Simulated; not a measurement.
# The interstitial N_i (void) in SiC (F-43m) at charge +1

One charge state (+1) of a interstitial in SiC (F-43m), run in a cell of 54 host atoms with 1 N put in.

Method: plane-wave PAW DFT, r2SCAN; relaxation and single points of a defect supercell at fixed charge in a uniform background.

**1. Starting point**

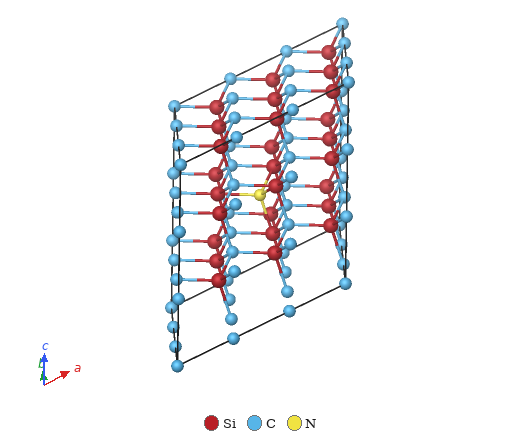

The starting structure, seen slightly off an axis (silicon red, carbon blue, nitrogen yellow). Bonds to atoms that aren't drawn are left out. Some periodic images of atoms are drawn too.

The cell holds 55 atoms: 27 Si, 27 C and 1 N. Its edges and angles: a = 9.242 Å, b = 9.242 Å, c = 9.242 Å, α = 60.0°, β = 60.0°, γ = 60.0°. It derives from SiC (space group F-43m). Nearest the centre at fractional (0.250, 0.250, 0.917): N55 at 0.00 Å, Si25 at 1.89 Å, Si7 at 1.89 Å, Si19 at 1.89 Å, Si29 at 1.89 Å, C20 at 2.18 Å, C8 at 2.18 Å, C2 at 2.18 Å. The cell carries charge +1.

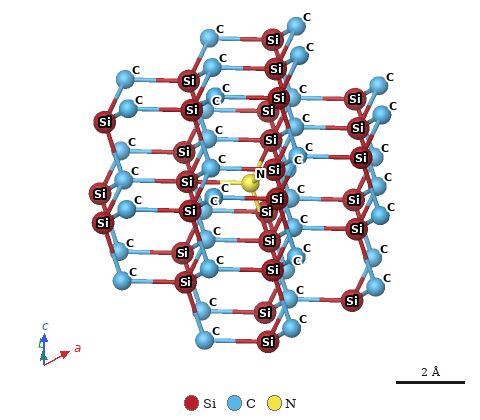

The atoms within 5 Å of the centre.

Known beforehand: the electronic dielectric constant, 7.06, and the static one, 10.43, computed on the host (DFPT, PBEsol, on the r2SCAN cell), and a cell off the functional's own equilibrium shifts the ionic part.

The cell's shortest repeat is 9.2 Å.

The run is spin-polarised, with the moment locked to 2 μB.

**2. Relaxing the atoms, r2SCAN**

Random displacements of about 0.05 Å break the site symmetry at the start, so that the relaxation can reach a distorted minimum if there is one. Forces are taken on a 2×2×2 shifted mesh. The cell holds 1 electron fewer than the neutral one, with a uniform background that keeps it neutral on the whole. The moment is locked at 2 μB to get this spin state; other moments, where tried, are runs of their own.

qp1_M2.relax/input.yaml

```yaml
crystal:
  lattice:
    - [0.0, 6.53488873, 6.53488873]
    - [6.53488873, 0.0, 6.53488873]
    - [6.53488873, 6.53488873, 0.0]
  atoms:
    - { symbol: Si, position: [0.0, 0.0, 0.0] }
    - { symbol: C, position: [0.08333333, 0.08333333, 0.08333333] }
    - { symbol: Si, position: [0.0, 0.0, 0.33333333] }
    - { symbol: C, position: [0.08333333, 0.08333333, 0.41666667] }
    - { symbol: Si, position: [0.0, 0.0, 0.66666667] }
    - { symbol: C, position: [0.08333333, 0.08333333, 0.75] }
    - { symbol: Si, position: [0.0, 0.33333333, 0.0] }
    - { symbol: C, position: [0.08333333, 0.41666667, 0.08333333] }
    - { symbol: Si, position: [0.0, 0.33333333, 0.33333333] }
    - { symbol: C, position: [0.08333333, 0.41666667, 0.41666667] }
    - { symbol: Si, position: [0.0, 0.33333333, 0.66666667] }
    - { symbol: C, position: [0.08333333, 0.41666667, 0.75] }
    - { symbol: Si, position: [0.0, 0.66666667, 0.0] }
    - { symbol: C, position: [0.08333333, 0.75, 0.08333333] }
    - { symbol: Si, position: [0.0, 0.66666667, 0.33333333] }
    - { symbol: C, position: [0.08333333, 0.75, 0.41666667] }
    - { symbol: Si, position: [0.0, 0.66666667, 0.66666667] }
    - { symbol: C, position: [0.08333333, 0.75, 0.75] }
    - { symbol: Si, position: [0.33333333, 0.0, 0.0] }
    - { symbol: C, position: [0.41666667, 0.08333333, 0.08333333] }
    - { symbol: Si, position: [0.33333333, 0.0, 0.33333333] }
    - { symbol: C, position: [0.41666667, 0.08333333, 0.41666667] }
    - { symbol: Si, position: [0.33333333, 0.0, 0.66666667] }
    - { symbol: C, position: [0.41666667, 0.08333333, 0.75] }
    - { symbol: Si, position: [0.33333333, 0.33333333, 0.0] }
    - { symbol: C, position: [0.41666667, 0.41666667, 0.08333333] }
    - { symbol: Si, position: [0.33333333, 0.33333333, 0.33333333] }
    - { symbol: C, position: [0.41666667, 0.41666667, 0.41666667] }
    - { symbol: Si, position: [0.33333333, 0.33333333, 0.66666667] }
    - { symbol: C, position: [0.41666667, 0.41666667, 0.75] }
    - { symbol: Si, position: [0.33333333, 0.66666667, 0.0] }
    - { symbol: C, position: [0.41666667, 0.75, 0.08333333] }
    - { symbol: Si, position: [0.33333333, 0.66666667, 0.33333333] }
    - { symbol: C, position: [0.41666667, 0.75, 0.41666667] }
    - { symbol: Si, position: [0.33333333, 0.66666667, 0.66666667] }
    - { symbol: C, position: [0.41666667, 0.75, 0.75] }
    - { symbol: Si, position: [0.66666667, 0.0, 0.0] }
    - { symbol: C, position: [0.75, 0.08333333, 0.08333333] }
    - { symbol: Si, position: [0.66666667, 0.0, 0.33333333] }
    - { symbol: C, position: [0.75, 0.08333333, 0.41666667] }
    - { symbol: Si, position: [0.66666667, 0.0, 0.66666667] }
    - { symbol: C, position: [0.75, 0.08333333, 0.75] }
    - { symbol: Si, position: [0.66666667, 0.33333333, 0.0] }
    - { symbol: C, position: [0.75, 0.41666667, 0.08333333] }
    - { symbol: Si, position: [0.66666667, 0.33333333, 0.33333333] }
    - { symbol: C, position: [0.75, 0.41666667, 0.41666667] }
    - { symbol: Si, position: [0.66666667, 0.33333333, 0.66666667] }
    - { symbol: C, position: [0.75, 0.41666667, 0.75] }
    - { symbol: Si, position: [0.66666667, 0.66666667, 0.0] }
    - { symbol: C, position: [0.75, 0.75, 0.08333333] }
    - { symbol: Si, position: [0.66666667, 0.66666667, 0.33333333] }
    - { symbol: C, position: [0.75, 0.75, 0.41666667] }
    - { symbol: Si, position: [0.66666667, 0.66666667, 0.66666667] }
    - { symbol: C, position: [0.75, 0.75, 0.75] }
    - { symbol: "N", position: [0.25, 0.25, 0.916667] }
  host:
    repeats: [3, 3, 3]
    atoms:
      - { symbol: Si, position: [0.0, 0.0, 0.0] }
      - { symbol: C, position: [0.25, 0.25, 0.25] }
total_charge: 1
basis:
  ecutwfc: 500
  xc_grid: 2
hamiltonian:
  xc: r2scan
  pseudopotentials: { kind: paw, paw: { folder: soft_1 } }
kpoints:
  mp_grid: { grid: [2, 2, 2], shift: [0.5, 0.5, 0.5] }
magnetization:
  spin_polarized: true
  initial_magnetization: 2
  spin_locking: { lock_magnetization: hard }
scf:
  occupations: { method: fixed }
  max_iter: 60
output:
  forces: true
  charged_corrections:
    epsilon: 7.06
    static_epsilon: 10.43
    defect_position: [0.25, 0.25, 0.916667]
relax:
  f_tol: 0.02
  max_steps: 80
  random_displacement: { amplitude: 0.05, seed: 706 }
checkpoint:
  write: "../qp1_M2.relax.run"
  compress: false
  write_wavefunctions: true
  write_every: 100000
```

The run is started by

```bash
> dft run input.yaml --threads 4 --pin off --max-ram 7536MiB --backend cpu --events-out ev --progress --plain --runs-dir out
```

Numbers of over 12 decimals in the logs are rounded to 6 here.

Output:

```text
[... repeated set-up lines and file paths are left out, and long positions are rounded to six places ...]
Warning: This run holds its total moment fixed (magnetization.spin_locking.lock_magnetization: hard) and mixes its density by anderson or broyden (scf.mixing.algorithm, typed or taken by auto). [...]
Engine: dft, aarch64-unknown-linux-gnu
Pseudopotentials: kind: paw
Pseudopotential: Si, paw, valence charge 4, recommended cutoff 500 eV (meta_gga), soft_1/Si.paw
Pseudopotential: C, paw, valence charge 4, recommended cutoff 500 eV (meta_gga), soft_1/C.paw
Pseudopotential: N, paw, valence charge 5, recommended cutoff 500 eV (meta_gga), soft_1/N.paw
Functional definition: r2SCAN
  parameter k0 = 0.174
  parameter k1 = 0.065
  parameter a1 = 4.9479
  exchange = r2scan_x(k0 = k0, k1 = k1, a1 = a1)
  correlation = r2scan_c
Crystal: 55 atoms, lattice volume = 558.142 Å³
Basis set: ecut = 500 eV, 14163 PW (Γ), exchange–correlation on 144×144×144 points (8 copies of the dense FFT grid, shifted against one another)
Bands: 166, of which v1, the nominal top of the filled ones, is band 110 counted from 1 (109 counted from 0)
Symmetry: 1 space group operations
k-points: 4 of 8 (time reversal used)
Non-local potential: Si, projectors of the file, l = 0: 2, l = 1: 2, l = 2: 1
Non-local potential: C, projectors of the file, l = 0: 2, l = 1: 2, l = 2: 1
Non-local potential: N, projectors of the file, l = 0: 2, l = 1: 2, l = 2: 1
PAW form: soft (Blöchl's): semilocal exchange-correlation on the pseudo side does not see the compensation charge
PAW frozen core: Si, regenerated for the run's functional (the file was generated under x = pbe(κ = 0.804, μ = 0.219515), c = pbe(β = 0.066725))
PAW frozen core: C, regenerated for the run's functional (the file was generated under x = pbe(κ = 0.804, μ = 0.219515), c = pbe(β = 0.066725))
PAW frozen core: N, regenerated for the run's functional (the file was generated under x = pbe(κ = 0.804, μ = 0.219515), c = pbe(β = 0.066725))
PAW one-centre angular grid: Si, 302 points (default); XC on 160 Gauss nodes
PAW one-centre angular grid: C, 302 points (default); XC on 219 of its mesh's 2255 points in the sphere
PAW one-centre angular grid: N, 302 points (default); XC on 160 Gauss nodes
Initial density: superposition of atomic densities (chi_scale 0.1, normalization cell, long waves kept (reshape's long-wave potential 0.25 eV rms))
Starting moments: Σ|m| = 2 μB on 55 of 55 sites
Initial wavefunctions: pseudopotential atomic-orbital guess
Functional: x = r2scan, c = r2scan; τ floored in thin density (d = 2e-4 eV/Å³)
SCF iter   1: F=—  HF=-24488.249955 eV  |F-HF|=—  |Δ(HF+E_count)|=         —  Δρ=7.55e-2 (↑7.36e-2 ↓7.55e-2)  dr2=1.54e2  dr2_τ=3.87e0  dr2_m=6.21e-1  M=2.000 μB ∫|m|=2.005 μB  β_m=1.20  ethr=3.10e-3  ⟨swp⟩=5.0  Hψ=4620  notcnv=0  defer=420
preconditioner: auto → Resta (q_TF=auto, 2.336 Å⁻¹)  ε∞=3.9  [insulator: Δε(μ)=0.005 eV  Ē_g=13.701 eV  n_scr=112 (ndim 8)  ℏωp=23.3 eV  f_vac=0.000  ε∞_Penn≈3.9]
spin=Collinear: Resta preconditioning applied to the charge; magnetization (m = ρ↑ − ρ↓) channel mixes plain (no charge-response kernel on spin).
SCF iter   2: F=—  HF=-24458.523565 eV  |F-HF|=—  |Δ(HF+E_count)|=    2.97e1  Δρ=4.29e-2 (↑4.29e-2 ↓4.23e-2)  dr2=4.86e1  dr2_τ=2.34e-1  dr2_m=1.55e-2  M=2.000 μB ∫|m|=2.160 μB  β_m=1.20  ethr=3.10e-3  ⟨swp⟩=3.0  Hψ=2325  notcnv=0  defer=427  κ⁻¹=1.0e0(r=1)
SCF iter   3: F=—  HF=-24449.540304 eV  |F-HF|=—  |Δ(HF+E_count)|=    8.98e0  Δρ=1.73e-2 (↑1.68e-2 ↓1.73e-2)  dr2=4.96e0  dr2_τ=2.38e-2  dr2_m=1.51e-2  M=2.000 μB ∫|m|=2.290 μB  β_m=1.20  ethr=3.10e-3  ⟨swp⟩=3.0  Hψ=2085  notcnv=0  defer=424  κ⁻¹=6.7e-2(r=2)
SCF iter   4: F=—  HF=-24449.899821 eV  |F-HF|=—  |Δ(HF+E_count)|=   3.60e-1  Δρ=1.07e-2 (↑1.07e-2 ↓1.05e-2)  dr2=1.47e0  dr2_τ=1.05e-2  dr2_m=5.23e-3  M=2.000 μB ∫|m|=2.243 μB  β_m=1.20  ethr=2.25e-3  ⟨swp⟩=2.5  Hψ=2065  notcnv=0  defer=428  κ⁻¹=1.0e-2(r=3)
SCF iter   5: F=—  HF=-24450.115385 eV  |F-HF|=—  |Δ(HF+E_count)|=   2.16e-1  Δρ=5.36e-3 (↑5.29e-3 ↓5.36e-3)  dr2=3.88e-1  dr2_τ=2.85e-3  dr2_m=6.46e-4  M=2.000 μB ∫|m|=2.215 μB  β_m=1.20  ethr=6.69e-4  ⟨swp⟩=2.5  Hψ=1995  notcnv=0  defer=430  κ⁻¹=1.6e-3(r=4)
SCF iter   6: F=—  HF=-24450.173921 eV  |F-HF|=—  |Δ(HF+E_count)|=   5.85e-2  Δρ=1.17e-3 (↑1.17e-3 ↓1.17e-3)  dr2=2.24e-2  dr2_τ=3.36e-4  dr2_m=1.94e-3  M=2.000 μB ∫|m|=2.227 μB  β_m=1.20  ethr=1.76e-4  ⟨swp⟩=3.5  Hψ=1888  notcnv=0  defer=432  κ⁻¹=1.8e-4(r=5)
SCF iter   7: F=—  HF=-24450.179807 eV  |F-HF|=—  |Δ(HF+E_count)|=   5.89e-3  Δρ=8.83e-4 (↑8.83e-4 ↓6.36e-4)  dr2=1.01e-2  dr2_τ=8.79e-5  dr2_m=6.72e-4  M=2.000 μB ∫|m|=2.223 μB  β_m=1.20  ethr=1.02e-5  ⟨swp⟩=3.0  Hψ=1831  notcnv=0  defer=432  κ⁻¹=4.5e-5(r=6)
SCF iter   8: F=—  HF=-24450.180457 eV  |F-HF|=—  |Δ(HF+E_count)|=   6.50e-4  Δρ=4.80e-4 (↑4.80e-4 ↓4.22e-4)  dr2=3.73e-3  dr2_τ=2.28e-5  dr2_m=2.66e-5  M=2.000 μB ∫|m|=2.224 μB  β_m=1.20  ethr=4.60e-6  ⟨swp⟩=2.5  Hψ=1827  notcnv=0  defer=432  κ⁻¹=2.1e-5(r=7)
SCF iter   9: F=—  HF=-24450.180747 eV  |F-HF|=—  |Δ(HF+E_count)|=   2.90e-4  Δρ=2.48e-4 (↑2.33e-4 ↓2.48e-4)  dr2=6.34e-4  dr2_τ=1.05e-5  dr2_m=7.54e-5  M=2.000 μB ∫|m|=2.223 μB  β_m=1.20  ethr=1.70e-6  ⟨swp⟩=2.0  Hψ=2173  notcnv=0  defer=432  κ⁻¹=3.7e-6(r=8)
SCF iter  10: F=—  HF=-24450.181072 eV  |F-HF|=—  |Δ(HF+E_count)|=   3.25e-4  Δρ=1.75e-4 (↑1.75e-4 ↓1.57e-4)  dr2=3.47e-4  dr2_τ=3.18e-6  dr2_m=1.96e-5  M=2.000 μB ∫|m|=2.223 μB  β_m=1.20  ethr=2.88e-7  ⟨swp⟩=2.0  Hψ=1811  notcnv=0  defer=432  κ⁻¹=2.1e-6(r=8)
SCF iter  11: F=—  HF=-24450.181205 eV  |F-HF|=—  |Δ(HF+E_count)|=   1.34e-4  Δρ=5.64e-5 (↑5.45e-5 ↓5.64e-5)  dr2=3.94e-5  dr2_τ=3.41e-7  dr2_m=1.03e-6  M=2.000 μB ∫|m|=2.222 μB  β_m=1.20  ethr=1.58e-7  ⟨swp⟩=2.0  Hψ=1806  notcnv=0  defer=432  κ⁻¹=1.6e-5(r=8)
SCF iter  12: F=—  HF=-24450.181227 eV  |F-HF|=—  |Δ(HF+E_count)|=   2.24e-5  Δρ=2.09e-5 (↑1.98e-5 ↓2.09e-5)  dr2=6.66e-6  dr2_τ=6.39e-8  dr2_m=3.84e-7  M=2.000 μB ∫|m|=2.222 μB  β_m=1.20  ethr=4.55e-9  ⟨swp⟩=4.0  Hψ=3776  notcnv=0  κ⁻¹=7.8e-6(r=8)
SCF iter  13: F=-24450.181229 eV  HF=-24450.181230 eV  |F-HF|=1.87e-7  |Δ(HF+E_count)|=   2.14e-6  Δρ=7.89e-6 (↑7.86e-6 ↓7.89e-6)  dr2=1.02e-6  dr2_τ=7.88e-9  dr2_m=3.38e-8  M=2.000 μB ∫|m|=2.222 μB  ethr=3.03e-9  ⟨swp⟩=4.0  Hψ=3282  notcnv=0
SCF 1 converged in 13 iterations: F = -24450.181229 eV  dr2 = 1.02e-6
  greatest PAW one-centre occupation: 0.879 electrons in one spin orbital (limit 2), on the N atom at site 54 (counted from 0), in its partial waves of l = 0
[...]
relax step  15: F+E_penalty+E_count = -24456.58707441 eV  Δ(F+E_penalty+E_count) = -6.486e-4 eV  max|allowed force component| = 5.120e-2 eV/Å  Δτ_max = 0.0145 Å  (8 SCF iters, accepted)
SCF iter   1: F=—  HF=-24456.587999 eV  |F-HF|=—  |Δ(HF+E_count)|=         —  Δρ=1.23e-4 (↑1.18e-4 ↓1.23e-4)  dr2=4.56e-4  dr2_τ=5.26e-5  dr2_m=5.68e-6  M=2.000 μB ∫|m|=2.119 μB  β_m=1.20  ethr=1.46e-6  ⟨swp⟩=5.0  Hψ=2645  notcnv=0  defer=432
SCF iter   2: F=—  HF=-24456.587991 eV  |F-HF|=—  |Δ(HF+E_count)|=   7.44e-6  Δρ=8.29e-5 (↑8.27e-5 ↓8.29e-5)  dr2=2.09e-4  dr2_τ=2.35e-7  dr2_m=1.42e-7  M=2.000 μB ∫|m|=2.119 μB  β_m=1.20  ethr=2.07e-7  ⟨swp⟩=2.1  Hψ=1621  notcnv=0  defer=431  κ⁻¹=1.0e0(r=1)
SCF iter   3: F=—  HF=-24456.587929 eV  |F-HF|=—  |Δ(HF+E_count)|=   6.18e-5  Δρ=3.73e-5 (↑3.73e-5 ↓3.73e-5)  dr2=3.63e-5  dr2_τ=9.28e-8  dr2_m=1.03e-7  M=2.000 μB ∫|m|=2.119 μB  β_m=1.20  ethr=9.52e-8  ⟨swp⟩=2.0  Hψ=1432  notcnv=0  defer=401  κ⁻¹=1.8e-1(r=2)
SCF iter   4: F=—  HF=-24456.587711 eV  |F-HF|=—  |Δ(HF+E_count)|=   2.18e-4  Δρ=1.51e-5 (↑1.49e-5 ↓1.51e-5)  dr2=4.95e-6  dr2_τ=2.26e-8  dr2_m=1.18e-8  M=2.000 μB ∫|m|=2.120 μB  β_m=1.20  ethr=1.65e-8  ⟨swp⟩=2.0  Hψ=1707  notcnv=0  defer=394  κ⁻¹=1.0e-2(r=3)
SCF iter   5: F=—  HF=-24456.587711 eV  |F-HF|=—  |Δ(HF+E_count)|=   2.36e-7  Δρ=7.50e-6 (↑7.24e-6 ↓7.50e-6)  dr2=9.96e-7  dr2_τ=5.02e-9  dr2_m=1.32e-8  M=2.000 μB ∫|m|=2.120 μB  β_m=1.20  ethr=2.25e-9  ⟨swp⟩=2.0  Hψ=1815  notcnv=0  defer=394  κ⁻¹=2.0e-3(r=4)
SCF iter   6: F=—  HF=-24456.587712 eV  |F-HF|=—  |Δ(HF+E_count)|=   2.43e-7  Δρ=3.59e-6 (↑3.45e-6 ↓3.59e-6)  dr2=2.44e-7  dr2_τ=1.24e-9  dr2_m=2.98e-9  M=2.000 μB ∫|m|=2.120 μB  β_m=1.20  ethr=4.53e-10  ⟨swp⟩=2.2  Hψ=1816  notcnv=0  defer=394  κ⁻¹=6.9e-4(r=5)
SCF iter   7: F=-24456.587712 eV  HF=-24456.587712 eV  |F-HF|=6.05e-9  |Δ(HF+E_count)|=   4.52e-8  Δρ=1.30e-6 (↑1.21e-6 ↓1.30e-6)  dr2=2.40e-8  dr2_τ=3.09e-10  dr2_m=1.49e-9  M=2.000 μB ∫|m|=2.120 μB  ethr=4.55e-11  ⟨swp⟩=4.0  Hψ=3889  notcnv=0
SCF 16 converged in 7 iterations: F = -24456.587712 eV  dr2 = 2.40e-8
relax step  16: F+E_penalty+E_count = -24456.58771159 eV  Δ(F+E_penalty+E_count) = -6.372e-4 eV  max|allowed force component| = 5.982e-3 eV/Å  Δτ_max = 0.0032 Å  (7 SCF iters, accepted)
NSCF: frozen V_eff on 4 k-points
the band table was solved once a step of the walk had ended and its energy, with any forces and stress, was formed, with the checks that follow a solve (7830 applications of the Hamiltonian). They found nothing against the state; [...]
iter 1 solved again at ethr=1.09e-11 eV; its pass at ethr=3.10e-3 eV (dr2=2.40e-8 eV) is discarded
SCF iter   1: F=—  HF=-24456.587712 eV  |F-HF|=—  |Δ(HF+E_count)|=         —  Δρ=1.30e-6 (↑1.21e-6 ↓1.30e-6)  dr2=2.40e-8  dr2_τ=3.09e-10  dr2_m=1.49e-9  M=2.000 μB ∫|m|=2.120 μB  β_m=1.20  ethr=1.09e-11  ⟨swp⟩=1.0  Hψ=3688  notcnv=0
SCF iter   2: F=-24456.587712 eV  HF=-24456.587712 eV  |F-HF|=3.71e-9  |Δ(HF+E_count)|=   5.89e-9  Δρ=8.61e-7 (↑8.26e-7 ↓8.61e-7)  dr2=1.27e-8  dr2_τ=7.08e-11  dr2_m=8.60e-11  M=2.000 μB ∫|m|=2.120 μB  ethr=1.09e-11  ⟨swp⟩=3.0  Hψ=3111  notcnv=0
SCF 17 converged in 2 iterations: F = -24456.587712 eV  dr2 = 1.27e-8
NSCF: frozen V_eff on 4 k-points
the band table was solved once a step of the walk had ended and its energy, with any forces and stress, was formed, with the checks that follow a solve (4935 applications of the Hamiltonian). They found nothing against the state; [...]
SCF converged after 2 iterations
Stability not checked: this state was not tested for a lower state beside it, because the mixer in use, unlike msr1, does not test its closes by its own steps (another_mixer; see scf.mixing.algorithm and scf.lower_state_search)
Magnetization: 2.0000 μB (111.0000 up, 109.0000 down)
Absolute magnetization: 2.1210 μB (∫|ρ↑−ρ↓|, with the PAW one-centre terms)
Spin contamination: 0.0114 ħ² per cell (⟨S²⟩ above its minimum at these occupations)
Per-site moments (μB) at R_I (Å): [(0.00617052, 0.761396), (0.027766, 0.756119), (-0.000183901, 0.774572), [... 52 left out ...]
Free energy (F): -24456.587712 eV
Harris-Foulkes:  -24456.587712 eV  (|F-HF|=3.71e-9)
Internal energy: -24456.587712 eV  (E = F + TS)
E sigma→0 (E₀):  -24456.587712 eV
Fermi energy:    10.380816 (↑ 10.380816, ↓ 9.357722) eV
--- Per-component energies (eV) ---
  E_band       = 700.694704
  E_kinetic    = 3748.726572
  E_local      = -2839.028670  (includes V_loc(G=0)·N_el)
  E_nonlocal   = 1225.005741
  E_hartree    = 973.656813
  E_xc         = -2793.254538
  E_vxc        = -3257.604499  (∫ρ·V_xc dr)
  E_paw        = -16869.166920  (= ΣΔE_a)
  E_vpaw       = -276.137342  (= ΣTr[D̂ρ^β])
  E_aug_tail   = 0.000382  (compensation charges beyond the density's cutoff)
  E_vtau       = 152.419092  (kinetic-family band-sum trace: ∫τ·v_τ [+ j·A + Jᵃ·Aᵃ] dr)
  E_ewald      = -7899.764939
  E_core_change = -2.762153  (= ΣΔE_core)
  E_smearing   = -0.000000  (= −TS)
  E_closure    = -0.000000  (closes the sum)
  E_deformation_potential = 18.274623  (in the stress; not in F)
  Σ components = -24456.587712   (vs F -24456.587712, Δ=0.00e0)
--- Forces (eV/Å), atoms counted from 1 ---
  atom   1  Si     0.00314009    -0.00557949     0.00150976
  atom   2  C      0.00073740     0.00094699     0.00112122
  [... 4 atoms left out ...]
  atom   7  Si    -0.00329250    -0.00596095    -0.00548544
  atom   8  C     -0.00313635    -0.00061467    -0.00041691
  [... 10 atoms left out ...]
  atom  19  Si    -0.00094150     0.00252533    -0.00212012
  atom  20  C      0.00072744    -0.00055792    -0.00040756
  [... 3 atoms left out ...]
  atom  24  C      0.00032596    -0.00064551    -0.00037433
  atom  25  Si    -0.00564489     0.00391225     0.00479532
  [... 3 atoms left out ...]
  atom  29  Si     0.00012938    -0.00151761     0.00219843
  atom  30  C     -0.00072874     0.00144713     0.00085841
  [... 24 atoms left out ...]
  atom  55  N      0.00466875    -0.00089411    -0.00311092
  max |Σ_I F_I| component: 6.52e-3 eV/Å
--- Charged-cell corrections in eV (Makov–Payne, q = +1.000 e, ε = 10.430) ---
  F (periodic)     = -24456.587712  (uncorrected; the corrections below are reported, never added to it)
  E_corr1          = +0.242156  (monopole, q²α_M/2εL)
  F Makov-Payne    = -24456.345555  (F + E_corr1; no measured alignment; for a localised charge, not one spread in a band: unchecked)
  no potential alignment in this run, which stands beside a crystal: run the host's input off dft write-host-input, and read the two finished runs by dft place-levels (neither reads a slab, a wire or a sheet, whose cell leaves a vacuum)
--- Band table (eV; the first three rows and the last of 8) ---
  k-point 0 ↑: bands = ["-10.7762", "-6.4681", "-5.4809", "-4.9587", [... 158 left out ...] "18.4265", "18.4433", "18.6699", "18.7178"]
  k-point 1 ↑: bands = ["-10.7755", "-6.1445", "-5.8203", "-5.4150", [... 158 left out ...] "18.2134", "18.3314", "18.4015", "18.4437"]
  [... further k-points left out ...]
--- Relaxed structure (16 steps of the walk, 15 accepted, 0 SCFs on fresh bases) ---
  F+E_penalty+E_count = -24456.58771159 eV   max|allowed force component| = 5.982e-3 eV/Å
  atoms:
    - { symbol: Si, position: [0.000796, -0.001062, -0.003125] }
    - { symbol: C, position: [0.087386, 0.073764, 0.080541] }
    [... 4 atoms left out ...]
    - { symbol: Si, position: [0.004820, 0.315388, -0.019353] }
    - { symbol: C, position: [0.043475, 0.458535, 0.123812] }
    [... 10 atoms left out ...]
    - { symbol: Si, position: [0.338329, -0.006860, -0.004147] }
    - { symbol: C, position: [0.423842, 0.073870, 0.080621] }
    [... 3 atoms left out ...]
    - { symbol: C, position: [0.419119, 0.081108, 0.746365] }
    - { symbol: Si, position: [0.363933, 0.315558, -0.019186] }
    [... 3 atoms left out ...]
    - { symbol: Si, position: [0.338332, 0.330598, 0.658387] }
    - { symbol: C, position: [0.423835, 0.415366, 0.739127] }
    [... 24 atoms left out ...]
    - { symbol: N, position: [0.142311, 0.357278, 1.022518] }
```

The job ended after 14 min (4 threads of Arm Neoverse V1, shared host; peak memory 3.3 GiB).

(Part 1 of 2 ends here.)

[Logs are printed without paths, hosts, clocks, repeated set-up lines and the standing remarks that a program may print on its own settings, such as how far it seeks lower states.]

[Hosts, paths, dates, database ids (printed as entryN), source tags and the programs' standing remarks are cut or masked in the printed files.]

[A defect's name tells the site on which it was built; relaxed atoms can leave that site.]

[For some hosts the program warned that the k-mesh of the response run may be too coarse for force constants and the static dielectric constant; such warnings are not shown here.]
